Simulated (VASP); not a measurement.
# Electronic density of states of GaN

GaN in the cubic space group F4̄3m, with a = 4.507 Å. An r²SCAN calculation with spin–orbit coupling by VASP (8 × 8 × 8 k-points). The cell is a computed one from the Materials Project. Zero is the top of the valence band.

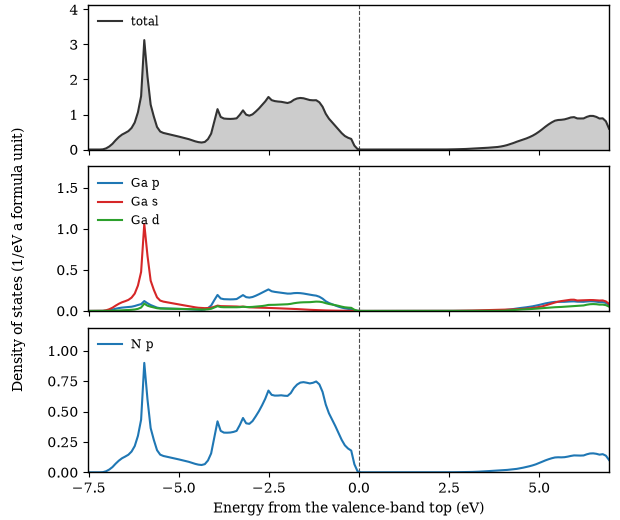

Between 0 and 2.12 eV the mesh has no states: that is the gap. From about −7.0 eV up to zero the filled states follow one another without a break and hold 6 electrons a formula unit; taken together they are mainly N p (about 40 %). The run's other 12 electrons a formula unit lie deeper. r²SCAN as a rule gives too small a gap, so the measured one is probably larger. Just above the gap the states are so sparse that the curve seems empty up to about 3.1 eV. The curves by orbital and the shares of the total count only what lies inside spheres round the atoms; the rest lies between them. GaN usually takes another structure.

Measured cost: 85 s on 2 MPI ranks of Intel Xeon Platinum 8488C (Sapphire Rapids), shared host (VASP, SCF and DOS, r2SCAN, spin-orbit, GaN, 2 atoms, k-mesh 8×8×8, cutoff 520 eV).
